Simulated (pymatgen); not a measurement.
# Simulated neutron powder pattern of CeIn₇Pt₂

CeIn₇Pt₂ is tetragonal, space group I4/mmm (No. 139). What is shown is a simulation from the crystal structure: neutrons of 1.225 Å, from 10° to 50°, kinematic theory, the atoms at rest. Lines under 2 % of the strongest are left out.

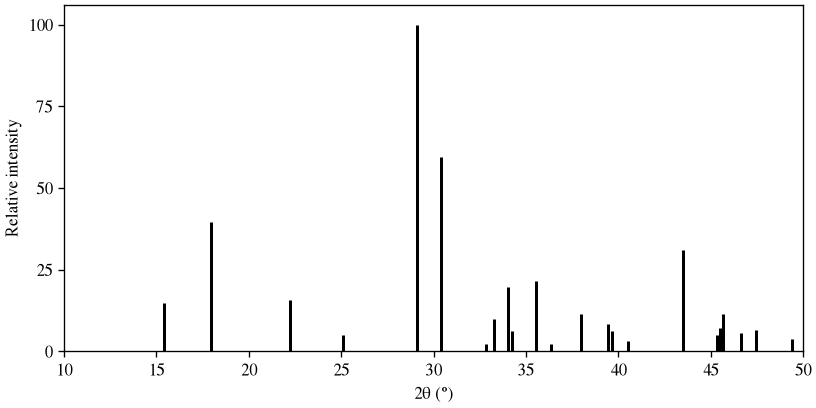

## Questions

1. (200) stands at 30.39° and (0 0 12) at 39.67°. What are a and c of this tetragonal cell?
2. What d belongs to the highest line, at 2θ = 29.10°?
3. Where would the line at 30.39° stand with neutrons of 2.4 Å?

## Answers

1. (200) gives a = d√(h² + k²) = 2.337 × 2.000 = 4.67 Å; (0 0 12) gives c = 12d = 12 × 1.805 = 21.66 Å.
2. d = λ / (2 sin θ) = 1.2250 / (2 × sin 14.550°) = 2.438 Å; the planes are (116).
3. The spacing stays at 2.337 Å, so sin θ = 2.4 / (2 × 2.337) = 0.5135 and 2θ = 61.8°.

The run (pymatgen, neutron powder pattern, CeIn7Pt2) took 1.9 s on 1 thread of AMD EPYC 7R43 (Zen 3), shared host.
